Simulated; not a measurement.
**CHAl (triplet): a spread of methods, bases and active spaces at distance Al1–H3 = 1.926 Å**

What do other methods, bases and active spaces give for CHAl (triplet) at this geometry, and how long do they take?

Program: an electronic-structure code, Gaussian basis. Level of theory: the settings change from run to run. These are calculated values, not measurements.

## 1. The geometry

The geometry derives from a PBE0/def2-TZVP stationary point (not a proven minimum). One bond is set to the value named and the two fragments are kept rigid.

3 atoms, charge 0, spin multiplicity 3.

Atoms are counted from 1 here; the program's logs count them from 0.

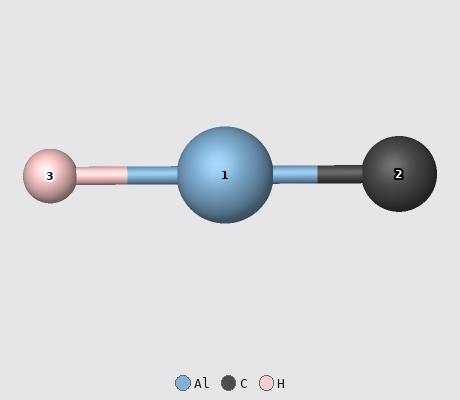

The geometry (aluminium light blue, carbon dark grey, hydrogen pink); atoms are numbered from 1 in the order of the file.

## 2. CCSD(T) on UHF/6-31G

Input file in.yaml:

```yaml
crystal:
  periodic: [false, false, false]
  atoms:
    - {symbol: Al, position_ang: [0.000000, 0.000000, -0.003267]}
    - {symbol: C, position_ang: [0.000000, 0.000000, -1.919467]}
    - {symbol: H, position_ang: [0.000000, 0.000000, 1.922733]}
basis:
  gaussian: {orbitals: 6-31G}
magnetization: {spin_polarized: true, initial_magnetization: 2}
correlation: {method: ccsd_t, electrons: valence}
```

On the command line:

```
$ dft run in.yaml --threads 1 --pin off --events-out ev --progress --plain --max-ram 2393MiB
```

Standard output, cut to the lines that bear on the results:

```text
Functional definition: HF
  name "HF"
  cite "Fock, Z. Phys. 61, 126 (1930) doi:10.1007/BF01340294"
  parent pbe
[...]
297 factors; integrals over basis functions are off by at most 1.1e-4 eV
[...]
mean field -7622.29405967 eV, -280.1141401164 hartree, gradient 1.5e-6 eV, S^2 2.651853; 16 other end points of the search recorded, 0 dependent functions left out
determinant -7622.29405967 eV, -280.1141401164 hartree, with singles and doubles -7625.27647183 eV, -280.2237417417 hartree
determinant -7622.10153886 eV, -280.1070651073 hartree, with singles and doubles -7624.76730603 eV, -280.2050302437 hartree
determinant -7619.96385264 eV, -280.0285065877 hartree, with singles and doubles -7622.80857969 eV, -280.1330483785 hartree
determinant -7619.59683556 eV, -280.0150189585 hartree, with singles and doubles -7622.43103367 eV, -280.1191738180 hartree
determinant -7619.35317323 eV, -280.0060645330 hartree, with singles and doubles -7622.09741740 eV, -280.1069136464 hartree
determinant -7619.28021964 eV, -280.0033835382 hartree, with singles and doubles -7622.01066154 eV, -280.1037254273 hartree
determinant -7618.87573782 eV, -279.9885191054 hartree, with singles and doubles -7622.72794372 eV, -280.1300850610 hartree
determinant -7622.29405967 eV, -280.1141401164 hartree, with singles and doubles -7625.30944551 eV, -280.2249535022 hartree
determinant -7622.10153886 eV, -280.1070651073 hartree, with singles and doubles -7624.82493812 eV, -280.2071481838 hartree
6 core orbitals not correlated: weight in the atoms' cores, before any rotation towards them, 1.000 or more for the frozen orbitals, at most 0.000 for the correlated occupied ones
reference -7622.29405967 eV, -280.1141401164 hartree; 5, 3 occupied and 13, 15 virtual orbitals, 297 factors
second order -1.83291324 eV of doubles, -0.00000000 eV of singles
cycle   1  -3.01538141 eV  change    4.4e-6 eV  update   4.8e-6
[...]
cycle   3  -3.01536961 eV  change    3.8e-6 eV  update   1.7e-6
perturbative correction -0.16072076 eV, -0.0059063789 hartree
WARN: the results are in doubt because among natural orbitals full CI differs from the method by -0.082 eV
Total energy: -7625.47015004 eV, -280.2308592846 hartree
In doubt: among natural orbitals full CI differs from the method by -0.082 eV
```

Run time: 1.8 s. Hardware: 1 thread of Arm Neoverse V1, shared host.

From the report: ⟨S²⟩ of the determinant 2.652 (pure triplet: 2.00); correlation -3.1761 eV; T1 0.112; largest double amplitude 0.13. The determinant is far from a pure spin state, so its energy mixes those of several spin states (harmless only where they are near-degenerate, as at dissociation). The program marks this result as in doubt; its last lines say why.

## 3. BCCD(T)/aug-cc-pVDZ

in.yaml, as its differences from that of step 2:

```diff
@@ -7,4 +7,6 @@
 basis:
-  gaussian: {orbitals: 6-31G}
+  gaussian: {orbitals: aug-cc-pVDZ}
 magnetization: {spin_polarized: true, initial_magnetization: 2}
-correlation: {method: ccsd_t, electrons: valence}
+hamiltonian: {xc: {name: PBE0}}
+correlation: {method: bccd_t, electrons: outside_noble_gas}
+output: {forces: true}
```

Same command.

Standard output, cut to the lines that bear on the results:

```text
Functional definition: PBE0
  name "PBE0"
  cite "Adamo & Barone, J. Chem. Phys. 110, 6158 (1999) doi:10.1063/1.478522"
  cite "Perdew, Burke & Ernzerhof, Phys. Rev. Lett. 77, 3865 (1996) doi:10.1103/PhysRevLett.77.3865"
  parent pbe
[...]
596 factors; integrals over basis functions are off by at most 6.9e-4 eV
[...]
mean field -7639.20344520 eV, -280.7355485730 hartree, gradient 9.5e-6 eV, S^2 2.006607; 6 other end points of the search recorded, 0 dependent functions left out
6 core orbitals not correlated: weight in the atoms' cores, before any rotation towards them, 1.000 or more for the frozen orbitals, at most 0.000 for the correlated occupied ones
reference -7623.20107034 eV, -280.1474721436 hartree; 5, 3 occupied and 48, 50 virtual orbitals, 596 factors
second order -4.55984914 eV of doubles, -0.19021320 eV of singles
cycle   1  -4.98223797 eV  change   -2.4e-1 eV  update   1.0e-1
[...]
cycle  20  -5.29027042 eV  change    5.9e-8 eV  update   4.2e-7
perturbative correction -0.28809127 eV, -0.0105871591 hartree
[...]
Total energy: -7628.77943203 eV, -280.3524731548 hartree
Atom 0 at     0.000000     0.000000    -0.003267 Å, force    -0.000000     0.000000     2.800236 eV/Å
Atom 1 at     0.000000     0.000000    -1.919467 Å, force     0.000000    -0.000000    -0.926068 eV/Å
Atom 2 at     0.000000     0.000000     1.922733 Å, force     0.000000    -0.000000    -1.874168 eV/Å
Dipole moment:     0.000000     0.000000     0.526900 e Å
```

Wall time 13 s (1 thread of Arm Neoverse V1, shared host); peak memory 0.34 GiB.

From the report: ⟨S²⟩ of the determinant 2.007 (pure triplet: 2.00); correlation -5.5784 eV; largest double amplitude 0.06.

## 4. CASSCF(12,8)/cc-pVDZ

Input file in.yaml:

```yaml
crystal:
  periodic: [false, false, false]
  atoms:
    - {symbol: Al, position_ang: [0.000000, 0.000000, -0.003267]}
    - {symbol: C, position_ang: [0.000000, 0.000000, -1.919467]}
    - {symbol: H, position_ang: [0.000000, 0.000000, 1.922733]}
basis:
  gaussian: {orbitals: cc-pVDZ}
magnetization: {spin_polarized: false, initial_magnetization: 2}
correlation: {active_space: {window: {electrons: 12, orbitals: 8}, states: [{multiplicity: 3, weights: [1, 1]}, {multiplicity: 5, weights: [1]}]}}
```

Same command.

Standard output:

```text
Functional definition: HF
  name "HF"
  cite "Fock, Z. Phys. 61, 126 (1930) doi:10.1007/BF01340294"
  parent pbe
  exchange = exact_x
  correlation = 0
661 factors; integrals over basis functions are off by at most 1.9e-7 eV
mean field evaluation 1: about -7622.6697 eV, gradient 1.0e1 eV
mean field evaluation 2: about -7622.6709 eV, gradient 1.0e1 eV
mean field evaluation 4: about -7623.2285 eV, gradient 3.1e0 eV
mean field evaluation 8: about -7623.2722 eV, gradient 4.7e-5 eV
mean field evaluation 16: about -7623.1414 eV, gradient 2.2e0 eV
mean field evaluation 32: about -7622.1170 eV, gradient 4.2e-4 eV
mean field -7623.27223979 eV, -280.1500875726 hartree, gradient 2.4e-6 eV, S^2 2.000000; 5 other end points of the search recorded, 0 dependent functions left out
reference -7623.27223979 eV, -280.1500875726 hartree; 11, 9 occupied and 26, 28 virtual orbitals, 661 factors
state -7623.81894455 eV, -280.1701786023 hartree
state -7622.23701875 eV, -280.1120439011 hartree
state -7622.30182976 eV, -280.1144256621 hartree
Total energy: -7622.78593102 eV, -280.1322160552 hartree
```

Wall time 2.8 s (1 thread of Arm Neoverse V1, shared host).

From the report: 784 determinants; active occupations (of the averaged states) 2.00, 2.00, 2.00, 1.98, 1.33, 1.29, 1.00, 0.40.

## 5. BCCD(T) on UHF/def2-mTZVP

Input file in.yaml:

```yaml
crystal:
  periodic: [false, false, false]
  atoms:
    - {symbol: Al, position_ang: [0.000000, 0.000000, -0.003267]}
    - {symbol: C, position_ang: [0.000000, 0.000000, -1.919467]}
    - {symbol: H, position_ang: [0.000000, 0.000000, 1.922733]}
basis:
  gaussian: {orbitals: def2-mTZVP}
magnetization: {spin_polarized: true, initial_magnetization: 2}
correlation: {method: bccd_t, electrons: valence}
scf: {lower_state_search: light}
output: {forces: true}
```

Launched as before.

Standard output, cut to the lines that bear on the results:

```text
Functional definition: HF
  name "HF"
  cite "Fock, Z. Phys. 61, 126 (1930) doi:10.1007/BF01340294"
  parent pbe
[...]
402 factors; integrals over basis functions are off by at most 1.2e-3 eV
[...]
mean field -7623.69043824 eV, -280.1654560824 hartree, gradient 3.5e-6 eV, S^2 2.630262; 20 other end points of the search recorded, 0 dependent functions left out
determinant -7623.69043824 eV, -280.1654560824 hartree, with singles and doubles -7628.05154295 eV, -280.3257237242 hartree
determinant -7623.21735953 eV, -280.1480707605 hartree, with singles and doubles -7627.15655513 eV, -280.2928335285 hartree
determinant -7621.61080659 eV, -280.0890310288 hartree, with singles and doubles -7625.63276430 eV, -280.2368352484 hartree
determinant -7621.23859207 eV, -280.0753523975 hartree, with singles and doubles -7625.42369736 eV, -280.2291521801 hartree
[...]
6 core orbitals not correlated: weight in the atoms' cores, before any rotation towards them, 1.000 or more for the frozen orbitals, at most 0.000 for the correlated occupied ones
reference -7623.69043824 eV, -280.1654560824 hartree; 5, 3 occupied and 33, 35 virtual orbitals, 402 factors
second order -3.19160277 eV of doubles, -0.00000000 eV of singles
cycle   1  -4.38047279 eV  change   -1.9e-2 eV  update   7.3e-2
[...]
cycle  22  -4.36223974 eV  change    5.4e-8 eV  update   9.4e-8
perturbative correction -0.29399283 eV, -0.0108040373 hartree
[...]
Total energy: -7628.34667082 eV, -280.3365694734 hartree
Atom 0 at     0.000000     0.000000    -0.003267 Å, force     0.000000     0.000000     2.250491 eV/Å
Atom 1 at     0.000000     0.000000    -1.919467 Å, force    -0.000000    -0.000000    -0.529151 eV/Å
Atom 2 at     0.000000     0.000000     1.922733 Å, force     0.000000    -0.000000    -1.721340 eV/Å
Dipole moment:     0.000000    -0.000000     0.539720 e Å
```

Run time: 11 s. Hardware: 1 thread of Arm Neoverse V1, shared host.

From the report: ⟨S²⟩ of the determinant 2.630 (pure triplet: 2.00); correlation -4.6562 eV; largest double amplitude 0.12. The determinant is far from a pure spin state, so its energy mixes those of several spin states (harmless only where they are near-degenerate, as at dissociation).

## 6. The runs in one table

Where basis and cores are those of an earlier FCI/6-31G run (-7625.5728 eV), and the state is the same kind, the miss against it is given. † marks a result that the program doubts.

```
                                        level         correlated  functions  energy (eV)  from FCI (meV)   time
                       CCSD(T) on UHF/6-31G †            valence         24   -7625.4702           102.6  1.8 s
       BCCD(T)/aug-cc-pVDZ (on PBE0 orbitals)  outside noble gas         59   -7628.7794                   13 s
CASSCF(12,8)/cc-pVDZ (mean of several states)                            37   -7622.7859                  2.8 s
                    BCCD(T) on UHF/def2-mTZVP            valence         44   -7628.3467                   11 s
```

## 7. Summary of results

| quantity | value |
| --- | --- |
| runs | 4 |
| quickest | CCSD(T) on UHF/6-31G †, 1.8 s |
| slowest | BCCD(T)/aug-cc-pVDZ (on PBE0 orbitals), 13 s |

Total energies in different bases, with other cores or another treatment of relativity can't be set against each other. BCCD(T)/aug-cc-pVDZ (on PBE0 orbitals) took 7 times as long as CCSD(T) on UHF/6-31G †; the jobs differ in more than the method.
